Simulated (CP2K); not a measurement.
# H2O (water) at HF/3-21G

What is the vertical singlet–triplet gap of H2O (water) at HF/3-21G? 

The calculation is run with CP2K 2026.2.

4 further runs of the same task are left out: 4 set aside as unsound or not needed.

**Experimental background.**

NIST CCCBDB quotes, for the gas: dipole moment 1.85 D.

The runs below are set against these values where they give the same quantity.

### 1 Starting point

The species is H2O (3 atoms), meant as a singlet with charge 0. SMILES: `O`. The shape is that of a PBE0-D4/def2-TZVP optimisation.

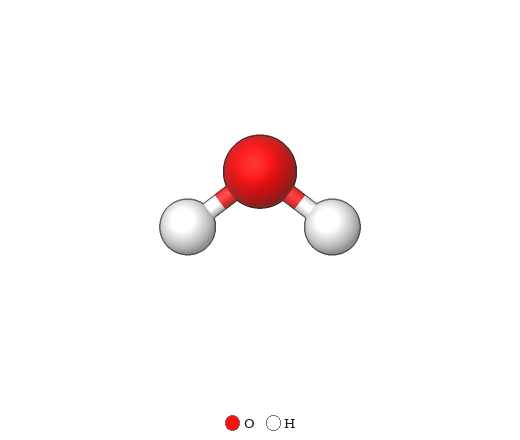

Viewed from a chosen angle; oxygen red, hydrogen white.

### 2 A single-point energy at HF/3-21G

Contents of job.inp:

```
&GLOBAL
  PROJECT_NAME job
  RUN_TYPE ENERGY
  PRINT_LEVEL MEDIUM
&END GLOBAL

&FORCE_EVAL
  METHOD QS
  &DFT
    BASIS_SET_FILE_NAME ./3_21g.basis
    POTENTIAL_FILE_NAME POTENTIAL
    &QS
      METHOD GAPW
      EPS_DEFAULT 1.0E-10
    &END QS
    &MGRID
      CUTOFF 280
      REL_CUTOFF 50
      NGRIDS 4
    &END MGRID
    &POISSON
      PERIODIC NONE
      POISSON_SOLVER WAVELET
    &END POISSON
    &SCF
      SCF_GUESS ATOMIC
      EPS_SCF 1.0E-07
      MAX_SCF 100
      ADDED_MOS 5
      &DIAGONALIZATION
        ALGORITHM STANDARD
      &END DIAGONALIZATION
      &MIXING
        METHOD DIRECT_P_MIXING
        ALPHA 0.4
      &END MIXING
    &END SCF
    &XC
      &XC_FUNCTIONAL NONE
      &END XC_FUNCTIONAL
      &HF
        FRACTION 1
        &SCREENING
          EPS_SCHWARZ 1.0E-10
        &END SCREENING
        &MEMORY
          MAX_MEMORY 1050
        &END MEMORY
      &END HF
    &END XC
    &PRINT
      &MOMENTS
        PERIODIC F
        REFERENCE COM
        MAX_MOMENT 1
      &END MOMENTS
      &MO ON
        ENERGIES T
        OCCUPATION_NUMBERS T
        NDIGITS 6
        &EACH
          QS_SCF 0
        &END EACH
        ADD_LAST NUMERIC
      &END MO
      &LOWDIN ON
      &END LOWDIN
      &HIRSHFELD OFF
      &END HIRSHFELD
      &MO_MOLDEN ON
        NDIGITS 8
      &END MO_MOLDEN
    &END PRINT
  &END DFT
  &SUBSYS
    &CELL
      ABC 11.3 11.3 11.3
      PERIODIC NONE
    &END CELL
    &COORD
      O      5.265400     5.950300     5.439100
      H      6.034600     6.298500     5.895000
      H      5.404300     5.001500     5.405000
    &END COORD
    &KIND O
      BASIS_SET 3-21G
      POTENTIAL ALL
      LEBEDEV_GRID 194
      RADIAL_GRID 100
    &END KIND
    &KIND H
      BASIS_SET 3-21G
      POTENTIAL ALL
      LEBEDEV_GRID 194
      RADIAL_GRID 100
    &END KIND
  &END SUBSYS
&END FORCE_EVAL
```

Run with:

```
$ OMP_NUM_THREADS=1 cp2k.psmp job.inp > job.out
```

Log:

```text
CP2K| version string:                                       CP2K version 2026.2
[...]
 GLOBAL| Method name                                                        CP2K
[...]
 GLOBAL| Run type                                                         ENERGY
[...]
 DFT| Spin restricted Kohn-Sham (RKS) calculation                            RKS
 DFT| Multiplicity                                                             1
[...]
 DFT| Charge                                                                   0
[...]
 QS| Method:                                                                GAPW
[...]
 QS| Density cutoff [a.u.]:                                                140.0
[...]
 QS| Relative density cutoff [a.u.]:                                        25.0
[...]
                             - Atoms:                                          3
[...]
                             - Spherical basis functions:                     13
[...]
 Number of electrons:                                                         10
[...]
     1 P_Mix/Diag. 0.40E+00    1.0     0.51923021       -75.5532349410 -7.56E+01
[...]
    14 DIIS/Diag.  0.18E-07    0.6     3.6346E-09       -75.5853083648 -8.53E-14
  *** SCF run converged in    14 steps ***
[...]
  Overlap energy of the core charge distribution:               0.00000010778700
  Self energy of the core charge distribution:                -75.73106814560732
  Core Hamiltonian energy:                                     -5.02700943983407
  Hartree energy:                                              21.21543363455543
  Exchange-correlation energy:                                  0.00000000000000
  Hartree-Fock Exchange energy:                                -8.96813085029572
[...]
                     Mulliken Population Analysis
 #  Atom  Element  Kind  Atomic population                           Net charge
       1     O        1          8.728737                             -0.728737
       2     H        2          0.635637                              0.364363
       3     H        2          0.635627                              0.364373
 # Total charge                             10.000000                  0.000000
[...]
  Dipole moment [Debye]
    X=  0.1888779E+01 Y= -0.1249271E+01 Z=  0.8773041E+00  Total=      2.4285439
 ENERGY| Total FORCE_EVAL ( QS ) energy [hartree]            -75.585308364758220
[...]
```

It took 10 s on 1 thread of Arm Neoverse V1, shared host; peak memory 0.71 GiB.

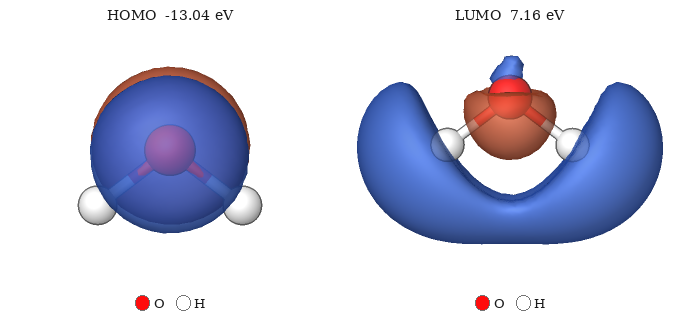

Frontier orbitals of this run, surfaces at ±0.2 Å^-3/2.

### 3 The triplet at the same level

Contents of gas.inp:

```
&GLOBAL
 PROJECT_NAME gas
 RUN_TYPE ENERGY
 PRINT_LEVEL MEDIUM
&END GLOBAL

&FORCE_EVAL
 METHOD Quickstep
 &DFT
  BASIS_SET_FILE_NAME ./3_21g.basis
  POTENTIAL_FILE_NAME POTENTIAL
  MULTIPLICITY 3
  LSD T
  &QS
   METHOD GAPW
   EPS_DEFAULT 1.0E-10
  &END QS
  &MGRID
   CUTOFF 280
   REL_CUTOFF 50
   NGRIDS 4
  &END MGRID
  ! cluster boundary conditions
  &POISSON
   PERIODIC NONE
   POISSON_SOLVER WAVELET
  &END POISSON
  &SCF
   SCF_GUESS ATOMIC
   EPS_SCF 1.0E-06
   MAX_SCF 40
   &OT
    MINIMIZER DIIS
    PRECONDITIONER FULL_SINGLE_INVERSE
   &END OT
   &OUTER_SCF
    EPS_SCF 1.0E-06
    MAX_SCF 5
   &END OUTER_SCF
  &END SCF
  &XC
   &XC_FUNCTIONAL NONE
   &END XC_FUNCTIONAL
   ! exact exchange
   &HF
    FRACTION 1
    &SCREENING
     EPS_SCHWARZ 1.0E-10
    &END SCREENING
    &MEMORY
     MAX_MEMORY 1050
    &END MEMORY
   &END HF
  &END XC
  &PRINT
   &MOMENTS
    PERIODIC F
    REFERENCE COM
    MAX_MOMENT 1
   &END MOMENTS
   &MO_CUBES
    NLUMO 1
    NHOMO -1
    WRITE_CUBE F
   &END MO_CUBES
   &LOWDIN ON
   &END LOWDIN
   &HIRSHFELD OFF
   &END HIRSHFELD
  &END PRINT
 &END DFT
 &SUBSYS
  ! vacuum box
  &CELL
   ABC 11.3 11.3 11.3
   PERIODIC NONE
  &END CELL
  &COORD
   O     -0.302700     0.200200    -0.140600
   H      0.466500     0.548400     0.315300
   H     -0.163800    -0.748600    -0.174700
  &END COORD
  &TOPOLOGY
   &CENTER_COORDINATES
   &END CENTER_COORDINATES
  &END TOPOLOGY
  &KIND O
   BASIS_SET 3-21G
   POTENTIAL ALL
   LEBEDEV_GRID 194
   RADIAL_GRID 100
  &END KIND
  &KIND H
   BASIS_SET 3-21G
   POTENTIAL ALL
   LEBEDEV_GRID 194
   RADIAL_GRID 100
  &END KIND
 &END SUBSYS
&END FORCE_EVAL
```

Run with:

```
$ OMP_NUM_THREADS=1 cp2k.psmp -i gas.inp > gas.out 2>&1
```

Log:

```text
CP2K| version string:                                       CP2K version 2026.2
[...]
 GLOBAL| Method name                                                        CP2K
[...]
 GLOBAL| Run type                                                         ENERGY
[...]
 DFT| Spin unrestricted (spin-polarized) Kohn-Sham calculation               UKS
 DFT| Multiplicity                                                             3
[...]
 DFT| Charge                                                                   0
[...]
 QS| Method:                                                                GAPW
[...]
 QS| Density cutoff [a.u.]:                                                140.0
[...]
 QS| Relative density cutoff [a.u.]:                                        25.0
[...]
                             - Atoms:                                          3
[...]
                             - Spherical basis functions:                     13
[...]
 Number of electrons:                                                          6
[...]
     1 OT DIIS     0.80E-01    1.1     1.02061336       -72.9799077416 -7.30E+01
[...]
    36 OT DIIS     0.80E-01    0.9     0.00000099       -75.3183977509 -1.24E-10
  *** SCF run converged in    36 steps ***
[...]
  Overlap energy of the core charge distribution:               0.00000010778700
  Self energy of the core charge distribution:                -75.73106814560732
  Core Hamiltonian energy:                                     -4.98823350344321
  Hartree energy:                                              21.39484122578833
  Exchange-correlation energy:                                  0.00000000000000
  Hartree-Fock Exchange energy:                                -8.87161021044550
[...]
                     Mulliken Population Analysis
 #  Atom  Element  Kind  Atomic population (alpha,beta) Net charge  Spin moment
       1     O        1         4.551275     3.530259    -0.081533     1.021016
       2     H        2         0.724513     0.234848     0.040639     0.489664
       3     H        2         0.724213     0.234893     0.040895     0.489320
 # Total charge and spin        6.000000     4.000000     0.000000     2.000000
[...]
  Dipole moment [Debye]
    X= -0.3292507E-01 Y=  0.2043132E-01 Z= -0.1539925E-01  Total=      0.0416970
[...]
 HOMO - LUMO gap [eV] :   19.717827
 ENERGY| Total FORCE_EVAL ( QS ) energy [hartree]            -75.318397750882838
[...]
```

Run time: 97 s. Hardware: 1 thread of Arm Neoverse V1, shared host; peak memory 0.74 GiB.

### 4 Results

At HF/3-21G:

| quantity | value |
| --- | --- |
| singlet: total energy | -75.58531 Eh |
| singlet: dipole moment | 2.43 D |
| singlet: HOMO energy | -13.04 eV |
| singlet: LUMO energy | 7.16 eV |
| singlet: HOMO–LUMO gap | 20.20 eV |
| triplet: total energy | -75.31840 Eh |
| triplet: dipole moment | 0.04 D |
| triplet: HOMO energy (highest over α and β) | -3.50 eV |
| triplet: LUMO energy (lowest over α and β) | 1.74 eV |
| triplet: ⟨S²⟩ | 2.003 |
| vertical energy of the triplet above the singlet | 7.263 eV |

**Reading.** At this shape the triplet lies 7.26 eV (167 kcal/mol) above the singlet. At HF/3-21G: The measured dipole moment is 1.85 D (NIST CCCBDB); the computed value is 0.58 D (31 %) too high.
